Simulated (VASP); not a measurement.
Run report: BAs, geometry relaxation (part 1 of 2)

BAs (2 atoms in the cell), computed with Kohn-Sham DFT of a periodic cell, PBE, VASP PAW PBE potentials, recommended, no spin polarisation (VASP 6.6.1).

The structure derives from an entry of the Crystallography Open Database.

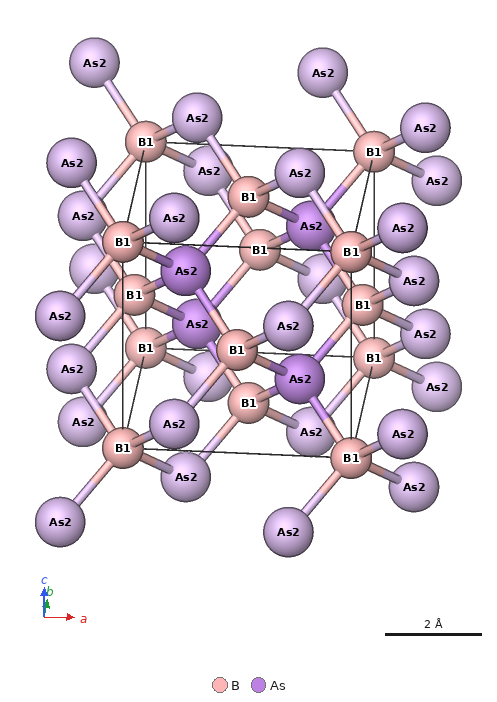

Fig. 1: The structure as given in the input (ball-and-stick view of the cell 4 times as large as that of the calculation, set on its symmetry axes, seen at an oblique angle; neighbours outside the cell are drawn fainter; atoms are numbered from 1 in the order of the input). Near neighbours in the crystal (not all of them lie inside the picture): B has 4 As at 2.07 Å; As has 4 B at 2.07 Å.

INCAR
```
SYSTEM = BAs
  PREC = Accurate
  ENCUT = 250
  EDIFF = 1E-7
  ISMEAR = 0
  SIGMA = 0.02
  LREAL = .FALSE.
  LASPH = .TRUE.
  NELM = 60
  ALGO = Normal
  ISIF = 3
  LWAVE = .FALSE.
  LCHARG = .FALSE.
  GGA = PE
  IBRION = 2
  NSW = 80
  EDIFFG = -0.002
```

KPOINTS
```
Automatic mesh
0
G
  12 12 12
  0 0 0
```

POSCAR
```
BAs                                     
1.0
   -0.0000000000      2.3947794405      2.3947794405
    2.3947794405      0.0000000000      2.3947794405
    2.3947794405      2.3947794405     -0.0000000000
  B               As            
     1     1
Direct
     0.0000000000000000    0.0000000000000000    0.0000000000000000
     0.2500000000000000    0.2500000000000000    0.2500000000000000
```

Command:
```bash
cat potpaw_PBE.64/B/POTCAR potpaw_PBE.64/As/POTCAR > POTCAR
mpirun -np 1 vasp_std > vasp.out
```

OSZICAR
```
N       E                     dE             d eps       ncg     rms          rms(c)
DAV:   1     0.270799229431E+01    0.27080E+01   -0.25929E+03  1184   0.491E+02
DAV:   2    -0.118148534423E+02   -0.14523E+02   -0.13912E+02  1824   0.746E+01
DAV:   3    -0.119548772021E+02   -0.14002E+00   -0.14002E+00  1224   0.101E+01
DAV:   4    -0.119550583507E+02   -0.18115E-03   -0.18115E-03  1808   0.378E-01
DAV:   5    -0.119550583762E+02   -0.25461E-07   -0.25462E-07  1216   0.327E-03    0.502E+00
DAV:   6    -0.114204665739E+02    0.53459E+00   -0.16814E+00  1160   0.636E+00    0.255E+00
DAV:   7    -0.113612891700E+02    0.59177E-01   -0.19866E-01  1632   0.259E+00    0.986E-01
DAV:   8    -0.113544541509E+02    0.68350E-02   -0.20971E-02  1240   0.963E-01    0.117E-01
DAV:   9    -0.113547719326E+02   -0.31778E-03   -0.58770E-04  1488   0.194E-01    0.639E-02
DAV:  10    -0.113549528631E+02   -0.18093E-03   -0.28182E-04  1384   0.122E-01    0.158E-02
DAV:  11    -0.113549599902E+02   -0.71271E-05   -0.13430E-05  1720   0.279E-02    0.138E-02
DAV:  12    -0.113549595415E+02    0.44871E-06   -0.22631E-06  1184   0.102E-02    0.219E-03
DAV:  13    -0.113549595532E+02   -0.11720E-07   -0.62432E-08  1024   0.193E-03
   1 F= -.11354960E+02 E0= -.11354960E+02  d E =-.113550E+02
       N       E                     dE             d eps       ncg     rms          rms(c)
DAV:   1    -0.113549659748E+02   -0.64333E-05   -0.16987E-04  1320   0.863E-02    0.128E-02
DAV:   2    -0.113549615248E+02    0.44501E-05   -0.70924E-06  1240   0.144E-02    0.607E-03
DAV:   3    -0.113549598550E+02    0.16697E-05   -0.27095E-06  1264   0.910E-03    0.213E-03
DAV:   4    -0.113549596130E+02    0.24203E-06   -0.17125E-07  1072   0.245E-03    0.114E-03
DAV:   5    -0.113549595639E+02    0.49058E-07   -0.12551E-08   584   0.762E-04
   2 F= -.11354960E+02 E0= -.11354960E+02  d E =-.107074E-07
       N       E                     dE             d eps       ncg     rms          rms(c)
DAV:   1    -0.113549624686E+02   -0.28557E-05   -0.46692E-05  1328   0.454E-02    0.680E-03
DAV:   2    -0.113549614859E+02    0.98270E-06   -0.19546E-06  1240   0.753E-03    0.322E-03
DAV:   3    -0.113549613708E+02    0.11509E-06   -0.74772E-07  1240   0.478E-03    0.112E-03
DAV:   4    -0.113549614186E+02   -0.47724E-07   -0.46042E-08   576   0.128E-03
   3 F= -.11354961E+02 E0= -.11354961E+02  d E =-.186536E-05
```

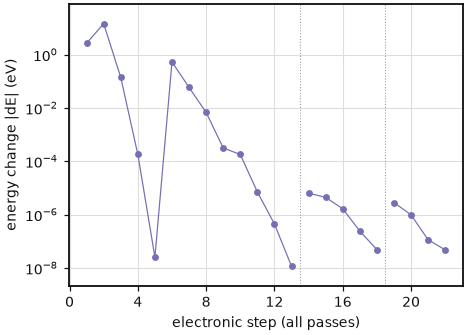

Fig. 2: Convergence of the self-consistent field: energy change |dE| against the electronic step. Each stretch between dotted lines is the SCF of one geometry step of a relaxation. The 3 ionic steps take 4 to 13 electronic steps each. The density is held fixed in the first few steps, and dE rises again when its update begins.

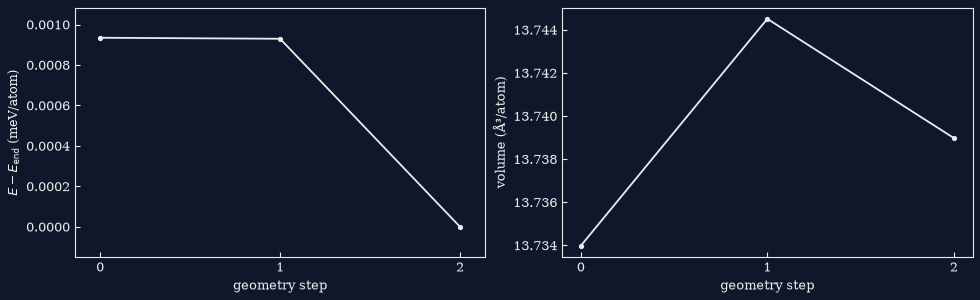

Fig. 3: Progress of the relaxation, step by step (steps are counted from 0). Over 2 geometry steps the energy falls by next to nothing (0.0 meV per atom). All forces vanish by symmetry, so only the cell relaxes. The atoms keep their places (all moves are under 0.005 Å). The cell stays as it was. The space group stays F-43m (No. 216).

Parts of OUTCAR
```
SYSTEM = BAs
   PREC = Accurate
   ENCUT = 250
   EDIFF = 1E-7
   ISMEAR = 0
   LREAL = .FALSE.
   LASPH = .TRUE.
   NELM = 60
   ISIF = 3
   GGA = PE
   IBRION = 2
   NSW = 80
   EDIFFG = -0.002

 ion  position               nearest neighbor table
   1  0.000  0.000  0.000-   2 2.07   2 2.07   2 2.07   2 2.07
   2  0.250  0.250  0.250-   1 2.07   1 2.07   1 2.07   1 2.07

  LATTYP: Found a face centered cubic cell.
 ALAT       =     4.7895588810

  Lattice vectors:

 A1 = (   0.0000000000,   2.3947794405,   2.3947794405)
 A2 = (   2.3947794405,   0.0000000000,   2.3947794405)
 A3 = (   2.3947794405,   2.3947794405,   0.0000000000)

Analysis of symmetry for initial positions (statically):
=====================================================================
 Subroutine PRICEL returns:
 Original cell was already a primitive cell.

 Routine SETGRP: Setting up the symmetry group for a
 face centered cubic supercell.

 Subroutine GETGRP returns: Found 24 space group operations
 (whereof 24 operations were pure point group operations)
 out of a pool of 48 trial point group operations.

The static configuration has the point symmetry T_d .

Analysis of symmetry for dynamics (positions and initial velocities):
=====================================================================
 Subroutine PRICEL returns:
 Original cell was already a primitive cell.

 Routine SETGRP: Setting up the symmetry group for a
 face centered cubic supercell.

 Subroutine GETGRP returns: Found 24 space group operations
 (whereof 24 operations were pure point group operations)
 out of a pool of 48 trial point group operations.

The dynamic configuration has the point symmetry T_d .

 Subroutine INISYM returns: Found 24 space group operations
 (whereof 24 operations are pure point group operations),
 and found     1 'primitive' translations

----------------------------------------------------------------------------------------

                                     Primitive cell

  volume of cell :      27.4680

  direct lattice vectors                    reciprocal lattice vectors
     0.000000000  2.394779440  2.394779440    -0.208787495  0.208787495  0.208787495
     2.394779440  0.000000000  2.394779440     0.208787495 -0.208787495  0.208787495
     2.394779440  2.394779440  0.000000000     0.208787495  0.208787495 -0.208787495

  length of vectors
     3.386729564  3.386729564  3.386729564     0.361630549  0.361630549  0.361630549

  position of ions in fractional coordinates (direct lattice)
     0.000000000  0.000000000  0.000000000
     0.250000000  0.250000000  0.250000000

  ion indices of the primitive-cell ions
   primitive index   ion index
                 1           1
                 2           2

----------------------------------------------------------------------------------------

 KPOINTS: Automatic mesh

Automatic generation of k-mesh.
 Grid dimensions read from file:
 generate k-points for:   12   12   12

 Generating k-lattice:

  Cartesian coordinates                     Fractional coordinates (reciprocal lattice)
    -0.017398958  0.017398958  0.017398958     0.083333333  0.000000000  0.000000000
     0.017398958 -0.017398958  0.017398958     0.000000000  0.083333333  0.000000000
     0.017398958  0.017398958 -0.017398958     0.000000000  0.000000000  0.083333333

  Length of vectors
     0.030135879  0.030135879  0.030135879

  Shift w.r.t. Gamma in fractional coordinates (k-lattice)
     0.000000000  0.000000000  0.000000000

 Subroutine IBZKPT returns following result:
 ===========================================

 Found     72 irreducible k-points:

 Following reciprocal coordinates:
            Coordinates               Weight
  0.000000  0.000000  0.000000      1.000000
  0.083333  0.000000  0.000000      8.000000
  0.166667  0.000000  0.000000      8.000000
  0.250000  0.000000  0.000000      8.000000
  0.333333  0.000000  0.000000      8.000000
  0.416667  0.000000  0.000000      8.000000
  0.500000  0.000000  0.000000      4.000000
  0.083333  0.083333  0.000000      6.000000
  0.166667  0.083333  0.000000     24.000000
  0.250000  0.083333  0.000000     24.000000
  0.333333  0.083333  0.000000     24.000000
  0.416667  0.083333  0.000000     24.000000
  0.500000  0.083333  0.000000     24.000000
 -0.416667  0.083333  0.000000     24.000000
 -0.333333  0.083333  0.000000     24.000000
 -0.250000  0.083333  0.000000     24.000000
 -0.166667  0.083333  0.000000     24.000000
 -0.083333  0.083333  0.000000     12.000000
  0.166667  0.166667  0.000000      6.000000
  0.250000  0.166667  0.000000     24.000000
  0.333333  0.166667  0.000000     24.000000
  0.416667  0.166667  0.000000     24.000000
  0.500000  0.166667  0.000000     24.000000
 -0.416667  0.166667  0.000000     24.000000
 [... further k-points ...]
   k-points           NKPTS =     72   k-points in BZ     NKDIM =     72   number of bands    NBANDS=      8
   number of dos      NEDOS =    301   number of ions     NIONS =      2
   total plane-waves  NPLWV =   5832
   dimension x,y,z NGX =    18 NGY =   18 NGZ =   18
   dimension x,y,z NGXF=    36 NGYF=   36 NGZF=   36
   ions per type =               1   1
   NGX,Y,Z   is equivalent  to a cutoff of   8.84,  8.84,  8.84 a.u.
   NGXF,Y,Z  is equivalent  to a cutoff of  17.67, 17.67, 17.67 a.u.
 SYSTEM =  BAs
   PREC   = accura    normal or accurate (medium, high low for compatibility)
   ISTART =      0    job   : 0-new  1-cont  2-samecut
   ICHARG =      2    charge: 1-file 2-atom 10-const
   ISPIN  =      1    spin polarized calculation?
   LNONCOLLINEAR =      F non collinear calculations
   LSORBIT =      F    spin-orbit coupling
   LASPH  =      T    aspherical Exc in radial PAW
   ENCUT  =  250.0 eV  18.37 Ry    4.29 a.u.   4.37  4.37  4.37*2*pi/ulx,y,z
   NELM   =     60;   NELMIN=  2; NELMDL= -5     # of ELM steps
   EDIFF  = 0.1E-06   stopping-criterion for ELM
   LREAL  =      F    real-space projection
   EDIFFG = -.2E-02   stopping-criterion for IOM
   NSW    =     80    number of steps for IOM
   IBRION =      2    ionic relax: 0-MD 1-quasi-New 2-CG
   NFREE  =      1    steps in history (QN), initial steepest desc. (CG)
   ISIF   =      3    stress and relaxation
   ISYM   =      2    0-nonsym 1-usesym 2-fastsym
   POTIM  = 0.5000    time-step for ionic-motion
   TEBEG  =    0.0;   TEEND  =   0.0 temperature during run
   PSTRESS=    0.0 pullay stress
   NELECT =       8.0000    total number of electrons
   NUPDOWN=      -1.0000    fix difference up-down
   EMIN   =  10.00;   EMAX   =-10.00  energy-range for DOS
   EFERMI =   0.00;   METHOD = LEGACY
   ISMEAR =     0;   SIGMA  =   0.02  broadening in eV -4-tet -1-fermi 0-gaus
   EFERMI_NEDOS =   21; number of points for ismear=-14 and -15
   IALGO  =     38    algorithm
   IMIX   =      4    mixing-type and parameters
     AMIX     =   0.40;   BMIX     =  1.00
     AMIX_MAG =   1.60;   BMIX_MAG =  1.00
  volume/ion in A,a.u.               =      13.73        92.68
  Fermi-wavevector in a.u.,A,eV,Ry     =   1.085165  2.050665 16.022005  1.177584
  Thomas-Fermi vector in A             =   2.221273
   LORBIT       =      0    0 simple, 1 ext, 2 COOP (PROOUT), +10 PAW based schemes
   GGA     = PE    functional components
   LHFCALC =     F    Hartree Fock is set to
   AEXX    =    0.0000 exact exchange contribution
   IVDW    =     0    specifies the selected vdW correction
   LEPSILON=     F    determine dielectric tensor
   LRPA    =     F    only Hartree local field effects (RPA)
 conjugate gradient relaxation of ions
 non-spin polarized calculation
 Gauss-broadening in eV      SIGMA  =   0.02
  energy-cutoff  :      250.00
  volume of cell :       27.47
```

Timing: the PBE cell relaxation behind this (2 atoms in its input) took 8.7 s of wall time on one MPI rank of Intel Xeon Platinum 8488C (Sapphire Rapids). The host was shared with other jobs, which can slow a run.
